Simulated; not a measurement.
# Charge state 0 of P_F in LiF (Fm-3m), part 2 of 2

How does the lattice of LiF (Fm-3m) respond to P_F at charge 0, and which states lie at the filling edge? The model is a cell of 54 host atoms with 1 F taken out and 1 P put in.

Plane-wave PAW DFT, PBEsol; relaxation and single points of a defect supercell.

So far: Starting point; Geometry, PBEsol.

## 2. Geometry, PBEsol (continued)

Level of this step: plane-wave PAW DFT, PBEsol; relaxation of all atoms of a defect supercell; PAW set soft_1.

The steps of the relaxation:

```csv
step,energy less that of the first step (eV),largest force component (eV/Å)
1,0.0000,3.2374
2,-1.4740,1.8163
3,-2.2226,0.8473
4,-2.5101,0.1460
5,-2.5163,0.1151
6,-2.5404,0.0275
7,-2.5411,0.0112
```

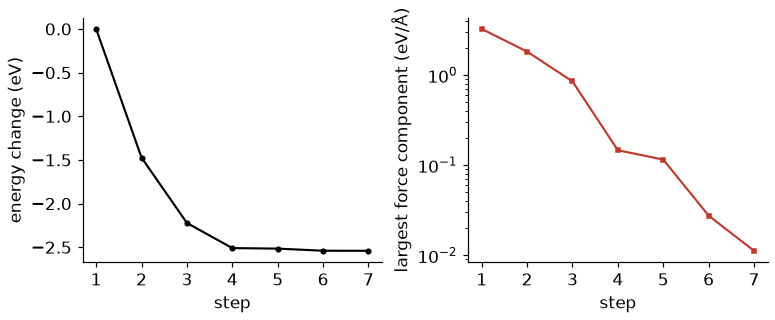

Energy and largest force along the relaxation.

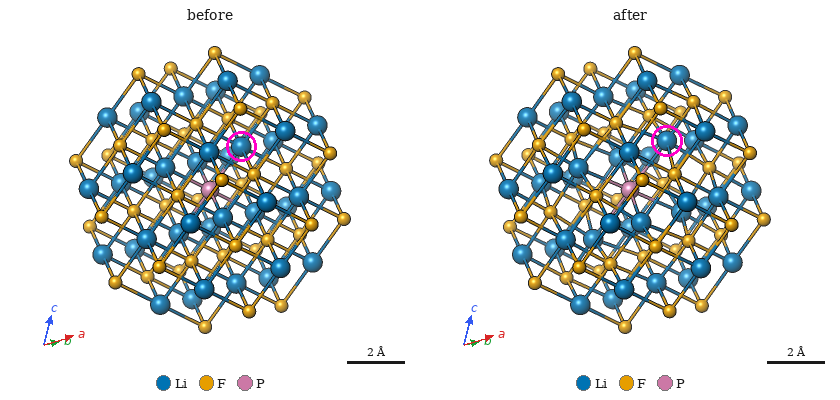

Before and after: the atoms that start within 5 Å of the centre. Li47, which moves most, is ringed if it is among them.

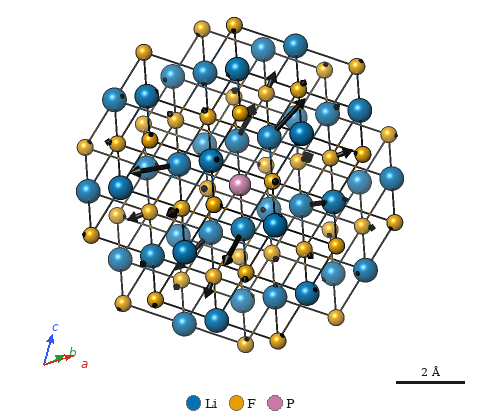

Displacements in the relaxation from the typed sites near the centre, exaggerated, the mean shift taken out; the longest in the cell stands for 0.29 Å.

The atoms that moved most (Å, from the sites as typed, ahead of the random displacement, the mean shift of all atoms taken out):

| atom | dx | dy | dz | length |
| --- | --- | --- | --- | --- |
| Li47 | 0.098 | 0.253 | 0.099 | 0.289 |
| Li29 | -0.092 | -0.090 | -0.252 | 0.283 |
| Li45 | -0.253 | -0.086 | -0.084 | 0.280 |
| Li33 | -0.087 | -0.248 | -0.095 | 0.279 |
| Li51 | 0.086 | 0.078 | 0.251 | 0.277 |
| Li35 | 0.251 | 0.083 | 0.076 | 0.275 |
| F30 | 0.082 | 0.083 | 0.012 | 0.117 |
| F22 | -0.082 | -0.011 | -0.082 | 0.117 |

The largest force component ends at 0.0112 eV/Å, within the tolerance of 0.02 eV/Å. The energy fell by 2.54 eV, counted from the randomly displaced start.

Neighbours of P28 at the end:

```
atom  distance (Å)
Li47         2.256
Li29         2.257
Li45         2.258
Li51         2.259
Li35         2.259
Li33         2.259
 F40         2.873
 F24         2.873
 F12         2.876
 F44         2.877
 F16         2.879
 F32         2.879
```

## 3. Single point

Defect states can disperse in a cell of this size, so the energy is taken again at a 2×2×2 shifted mesh, on the relaxed structure. This run also reports how far each state near the gap is spread, and the spin density at the nuclei.

The sampling is now a 2×2×2 shifted mesh.

File q0_M2.point/input.yaml:

```yaml
crystal:
  checkpoint: "../q0_M2.relax.run"
  host: checkpoint
basis:
  ecutwfc: 420
  xc_grid: 2
hamiltonian:
  xc: pbesol
  pseudopotentials: { kind: paw, paw: { folder: soft_1 }, xc_functional: pbe }
kpoints:
  mp_grid: { grid: [2, 2, 2], shift: [0.5, 0.5, 0.5] }
magnetization:
  spin_polarized: true
  initial_magnetization: 2
  spin_locking: { lock_magnetization: hard }
scf:
  occupations: { method: fermi_dirac, width: 0.01 }
  max_iter: 100
output:
  forces: true
  eigenvalues: true
  charged_corrections:
    epsilon: 2.09
    static_epsilon: 9.46
    defect_position: [0.5, 0.5, 0.5]
  eigenstates: { localisation: true }
  populations: true
  efg: {}
  band_densities: [{ bands: [v1, v1] }, { bands: [c1, c1] }]
  write_density: true
  write_potential: true
  volumetric_format: npy
checkpoint:
  read: "../q0_M2.relax.run"
  write: "../q0_M2.point.run"
  compress: false
  write_wavefunctions: false
  write_every: 100000
```

Command:

```sh
> dft run input.yaml --threads 4 --pin off --max-ram 7536MiB --backend cpu --events-out ev --progress --plain --runs-dir out
```

Numbers of over 12 decimals in the logs are rounded to 6 here.

Output:

```text
[...]
crystal.checkpoint: the structure is that of <dir>, a `relax` run, at its step 7: its result, under pbesol at a charge of 0 e; 54 atoms read, 0 with a starting moment; crystal.structure_sha256 for this input is
[...]
Crystal: 54 atoms, lattice volume = 434.138 Å³
Basis set: ecut = 420 eV, 8441 PW (Γ), exchange–correlation on 120×120×120 points (8 copies of the dense FFT grid, shifted against one another)
Bands: 189, of which v1, the nominal top of the filled ones, is band 134 counted from 1 (133 counted from 0)
Symmetry: 1 space group operations
[...]
k-points: 4 of 8 (time reversal used)
[...]
Stability of the state it starts from, as read at its close in the collinear treatment: not read negative (Ritz values of 1 − χ₀K, real part plus size of imaginary part, from 0.67 to 1.1, by its mixing steps under no symmetry); [...]
Starting moments: Σ|m| = 2 μB on 54 of 54 sites; this step starts from the density that it was given
[...]
iter 1 solved again at ethr=9.46e-7 eV; its pass at ethr=3.10e-3 eV (dr2=2.53e-3 eV) is discarded
[...]
SCF iter   7: F=-27108.677955 eV  HF=-27108.677955 eV  |F-HF|=1.71e-10  |Δ(HF+E_count)|=   1.21e-8  Δρ=7.58e-7 (↑4.67e-7 ↓7.58e-7)  dr2=3.92e-9  dr2_m=7.29e-10  M=2.000 μB ∫|m|=2.055 μB  ethr=1.52e-11  ⟨swp⟩=6.6  Hψ=6596  notcnv=0
SCF 1 converged in 7 iterations: F = -27108.677955 eV  dr2 = 3.92e-9
[...]
SCF converged after 7 iterations
[...]
Magnetization: 2.0000 μB (135.0000 up, 133.0000 down)
Absolute magnetization: 2.0549 μB (∫|ρ↑−ρ↓|, with the PAW one-centre terms)
[...]
Per-site moments (μB) at R_I (Å): [(2.9438745922980794e-5, 0.806261), (0.000473066, 0.820386), (0.000562441, 0.807304), [... 51 left out ...]
Free energy (F): -27108.677955 eV
[...]
Internal energy: -27108.677955 eV  (E = F + TS)
E sigma→0 (E₀):  -27108.677955 eV
Fermi energy:    5.929124 (↑ 7.945809, ↓ 5.929124) eV
[...]
--- Forces (eV/Å), atoms counted from 1 ---
  atom   1  Li     0.00166656     0.00240284    -0.00239324
  atom   2  F      0.00428251    -0.00063176    -0.00034853
  [... 9 atoms left out ...]
  atom  12  F     -0.02316541     0.00091517     0.01591669
  [... 11 atoms left out ...]
  atom  24  F      0.00395335    -0.02266238     0.02562555
  [... 3 atoms left out ...]
  atom  28  P      0.00193939    -0.00595553     0.00211306
  atom  29  Li     0.00924433     0.00914849    -0.00960538
  [... 3 atoms left out ...]
  atom  33  Li     0.00519904    -0.01162903     0.01365336
  [... 1 atom left out ...]
  atom  35  Li     0.01174657    -0.00384110     0.00374075
  [... 4 atoms left out ...]
  atom  40  F      0.02434755    -0.01921867     0.00273086
  [... 4 atoms left out ...]
  atom  45  Li    -0.01228956     0.00432468     0.00318585
  [... 1 atom left out ...]
  atom  47  Li    -0.01304689     0.01048996    -0.01492222
  [... 3 atoms left out ...]
  atom  51  Li    -0.00480932     0.00054585     0.01207430
  [... 3 atoms left out ...]
  max |Σ_I F_I| component: 2.43e-7 eV/Å
--- PAW observables at the nuclei: V_zz in 10²¹ V/m², potentials from the cell's mean, atoms counted from 1 ---
  [... 22 lines on atoms farther from the defect left out ...]
  atom  12  F  V_zz =    +0.684691   η = 0.1510   by run symmetry: allowed
            electrostatic potential = -735.074145 V   contact ρ = 3115.330803 e/Å³   contact ρ_s (e/Å³): all electrons +0.352871, valence +0.425864
  [... 22 lines on atoms farther from the defect left out ...]
  atom  24  F  V_zz =    +0.665093   η = 0.1736   by run symmetry: allowed
[...]
atom  28  P  V_zz =   -23.690625   η = 0.0002   by run symmetry: allowed
[...]
atom  29  Li V_zz =    -0.134051   η = 0.1837   by run symmetry: allowed
[...]
atom  33  Li V_zz =    -0.134078   η = 0.1820   by run symmetry: allowed
[...]
atom  35  Li V_zz =    -0.129369   η = 0.1496   by run symmetry: allowed
[...]
atom  40  F  V_zz =    +0.671708   η = 0.1624   by run symmetry: allowed
[...]
atom  45  Li V_zz =    -0.131597   η = 0.1695   by run symmetry: allowed
[...]
atom  47  Li V_zz =    -0.137064   η = 0.2065   by run symmetry: allowed
[...]
atom  51  Li V_zz =    -0.130470   η = 0.1609   by run symmetry: allowed
[...]
--- Band table (eV; the first three rows and the last of 8) ---
[...]
[... further k-points left out ...]
--- Löwdin populations: 54 sites ---
  site symbol       q [e]    m [muB]
     0     Li      2.2192     0.0003
     1      F      7.7191     0.0007
  [... 9 atoms left out ...]
    11      F      7.7057     0.0277
  [... 11 atoms left out ...]
    23      F      7.7056     0.0280
  [... 3 atoms left out ...]
    27      P      5.6502     1.7106
    28     Li      2.2464     0.0080
  [... 3 atoms left out ...]
    32     Li      2.2464     0.0079
  [... 1 atom left out ...]
    34     Li      2.2462     0.0083
  [... 4 atoms left out ...]
    39      F      7.7056     0.0280
  [... 4 atoms left out ...]
    44     Li      2.2463     0.0082
  [... 1 atom left out ...]
    46     Li      2.2466     0.0078
  [... 3 atoms left out ...]
    50     Li      2.2463     0.0082
  [... 3 atoms left out ...]
  spilling = 0.006061 (of n_electrons = 268.000000)
--- Band densities, each state counted as filled ---
  window                                       electrons  max residual (eV)  cut levels
  bands: [v1, v1]                    1.000000 + 1.000000             2.9e-4           0
  bands: [c1, c1]                    1.000000 + 1.000000             2.2e-4           0
```

It took 65 s on 4 threads of Arm Neoverse V1, shared host; peak memory 2 GiB; 4 min of CPU time.

In the SCF lines HF is the Harris–Foulkes energy and dr2 the Hartree energy of the density residual, in eV; the loop may stop once dr2 is under the threshold and the program's other checks hold. Hψ counts applications of the Hamiltonian.

Under PBEsol at a 2×2×2 shifted mesh the largest force component on this structure is 0.03 eV/Å.

States next to the filling edge at the first k-point, on the run's own zero (eigenstates.tsv). The participation number counts the atoms that a state is spread over, of 54; bands count from 0.

| spin | band | energy (eV) | occupation | participation | largest share on | share |
| --- | --- | --- | --- | --- | --- | --- |
| down | 127 | 1.134 | 1.00 | 14.6 | F44 | 0.10 |
| down | 128 | 1.152 | 1.00 | 14.5 | F46 | 0.13 |
| down | 129 | 1.154 | 1.00 | 14.7 | F34 | 0.14 |
| down | 130 | 1.174 | 1.00 | 15.0 | F54 | 0.11 |
| down | 131 | 1.176 | 1.00 | 13.3 | F2 | 0.12 |
| down | 132 | 5.668 | 1.00 | 3.1 | P28 | 0.55 |
| down | 133 | 6.343 | 0.00 | 3.0 | P28 | 0.56 |
| down | 134 | 6.347 | 0.00 | 3.0 | P28 | 0.56 |
| down | 135 | 10.764 | 0.00 | 51.1 | F14 | 0.03 |
| down | 136 | 11.662 | 0.00 | 45.1 | P28 | 0.04 |
| down | 137 | 11.795 | 0.00 | 45.5 | Li27 | 0.03 |
| up | 129 | 1.134 | 1.00 | 13.8 | F2 | 0.12 |
| up | 130 | 1.151 | 1.00 | 23.1 | F8 | 0.07 |
| up | 131 | 1.152 | 1.00 | 19.9 | F34 | 0.09 |
| up | 132 | 4.728 | 1.00 | 3.0 | P28 | 0.56 |
| up | 133 | 4.732 | 1.00 | 3.0 | P28 | 0.56 |
| up | 134 | 5.122 | 1.00 | 3.1 | P28 | 0.55 |
| up | 135 | 10.750 | 0.00 | 51.4 | F14 | 0.02 |
| up | 136 | 11.576 | 0.00 | 41.6 | P28 | 0.06 |
| up | 137 | 11.705 | 0.00 | 32.3 | P28 | 0.09 |
| up | 138 | 11.708 | 0.00 | 32.3 | P28 | 0.09 |
| up | 139 | 11.776 | 0.00 | 45.8 | Li27 | 0.03 |

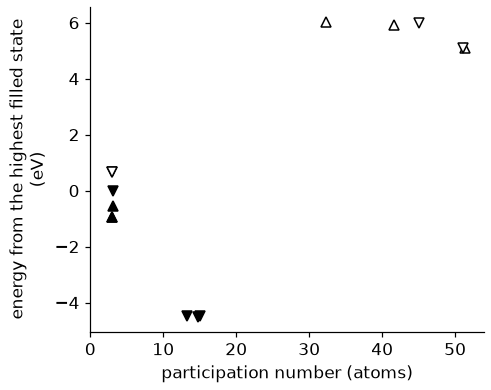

States next to the filling edge at the first k-point: energy against spread. Filled marks are occupied, open marks empty; triangles up and down are the spins.

Under PBEsol at the first k-point of a 2×2×2 shifted mesh, the highest filled state is spin down, spread over 3 of 54 atoms, and the lowest empty one, 0.68 eV above it, is spin down, spread over 3 of 54 atoms.

Valence electrons by atom (Löwdin), nearest atoms first, with the excess over far atoms of the same element, which can also hold differences between inequivalent host sites (the log counts sites from 0):

```csv
atom,distance from the centre (Å),electrons,excess
P28,0.00,5.650,-
Li29,2.26,2.246,0.026
Li33,2.26,2.246,0.026
Li47,2.26,2.247,0.027
Li45,2.26,2.246,0.026
Li35,2.26,2.246,0.026
Li51,2.26,2.246,0.026
F24,2.87,7.706,-0.013
```

The largest moments in the atoms' spheres: P28 0.75, F24 0.03, F40 0.03, F12 0.03, F44 0.03, F32 0.03 μB.

Contact couplings A = (2/3) μ0 ge μB gN μN ρs / (2S h), for each element's most abundant magnetic isotope:

```csv
atom,isotope,distance from the centre (Å),contact spin density (e/Å³),A (MHz)
F24,19F,2.87,0.358,111.5
F40,19F,2.87,0.357,111.4
F12,19F,2.87,0.353,110.0
F44,19F,2.88,0.352,109.8
F32,19F,2.88,0.350,109.2
F16,19F,2.88,0.350,109.1
P28,31P,0.00,-0.150,-20.1
F34,19F,2.95,0.0522,16.3
F22,19F,2.95,0.0516,16.1
F26,19F,2.95,0.0489,15.2
```

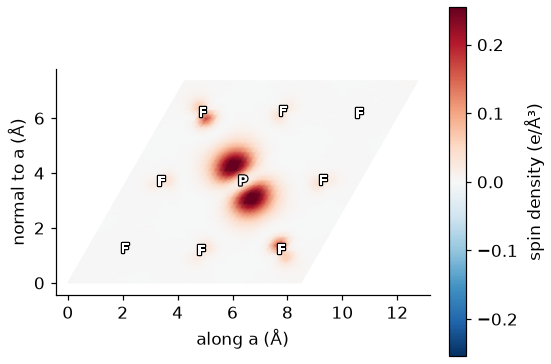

Spin density in the ac plane at fractional y = 0.500, through the centre, with atoms of F and P within 0.45 Å of it.

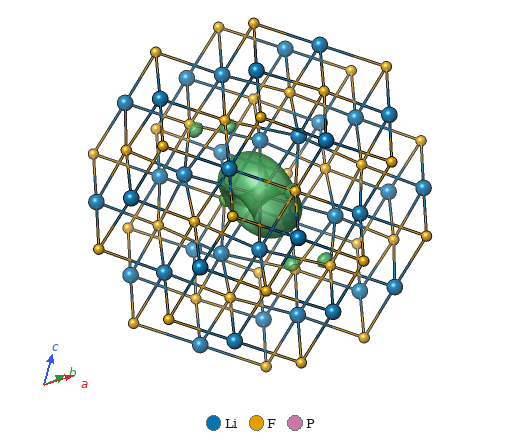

Surface of spin density = 0.1 e/Å³, which holds about 50 % of the integral of its size. Atoms within 5.5 Å of the centre are drawn.

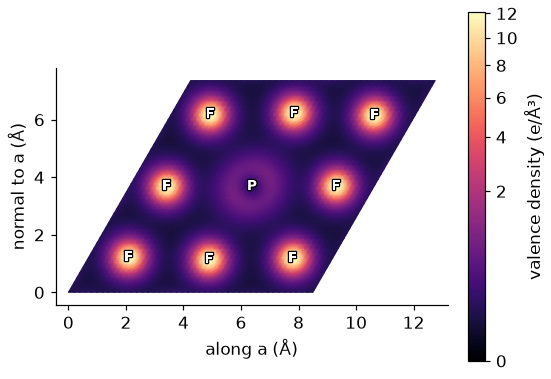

Valence density in the ac plane at fractional y = 0.500, through the centre, with atoms of F and P within 0.45 Å of it. It is the smooth field of the valence electrons, not physical close to the nuclei. The colour scale is stretched toward low values.

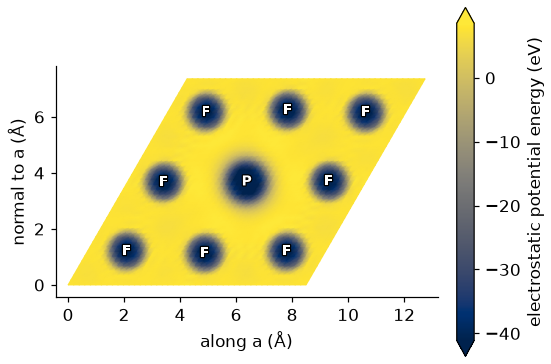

Electrostatic potential energy in the ac plane at fractional y = 0.500, through the centre, with atoms of F and P within 0.45 Å of it. With pseudopotentials it is smooth inside the atoms' cores, unlike the true potential.

From the caveats of place-levels on the PBEsol run of this state at a 2×2×2 shifted mesh, each cut to its opening words:

- charge 0 (2 μB): its alignment with the host at atomic sites is doubtful: the cell is too small to show whether the defect's potential has decayed: take a larger one

## 4. What came out

| Item | Value |
| --- | --- |
| charge | 0 |
| total moment | 2.00 μB, locked in the input |
| energy gained in the first finished relaxation of this state as set up | 2.54 eV, from the randomly displaced start |
| largest displacement from the ideal sites | 0.29 Å |
| neighbours of P28 | Li 2.26, Li 2.26, Li 2.26, Li 2.26, Li 2.26, Li 2.26 Å |
| move of P28 off its site | 0.01 Å |
| highest filled state at the first k-point | spin down, spread over 3 of 54 atoms |
| lowest empty state at the first k-point | 0.68 eV above it, spin down, spread over 3 of 54 atoms |
| largest contact hyperfine coupling | 111 MHz (19F, F24) |

At charge 0 the cell relaxes by 2.54 eV from its start (a figure that depends in part on that start) in its first finished relaxation; after the last one (PBEsol) atoms stand up to 0.29 Å from the ideal sites; at the first k-point the highest filled state is spread over 3 of 54 atoms and the lowest empty one lies 0.68 eV above it. place-levels (PBEsol) holds charge 0 at 2 μB (lowest) and 0 μB (0.66 eV over the lowest), and puts (+1/0) at 3.94 eV and (0/−1) at 5.39 eV above the valence top, with a gap of 9.06 eV. The energy fell by 2.541 eV from the randomly displaced start; against the sites as typed, Li47 ends farthest off, by 0.29 Å, once the mean shift is taken out. What this leaves open: the images are only 8.5 Å apart; PBEsol makes the gap too small and tends to spread out bound carriers.

[Logs are printed without paths, hosts, clocks, repeated set-up lines and the standing remarks that a program may print on its own settings, such as how far it seeks lower states.]

[Hosts, paths, dates, database ids (printed as entryN), source tags and the programs' standing remarks are cut or masked in the printed files.]

[A defect's name tells the site on which it was built; relaxed atoms can leave that site.]

[For some hosts the program warned that the k-mesh of the response run may be too coarse for force constants and the static dielectric constant; such warnings are not shown here.]
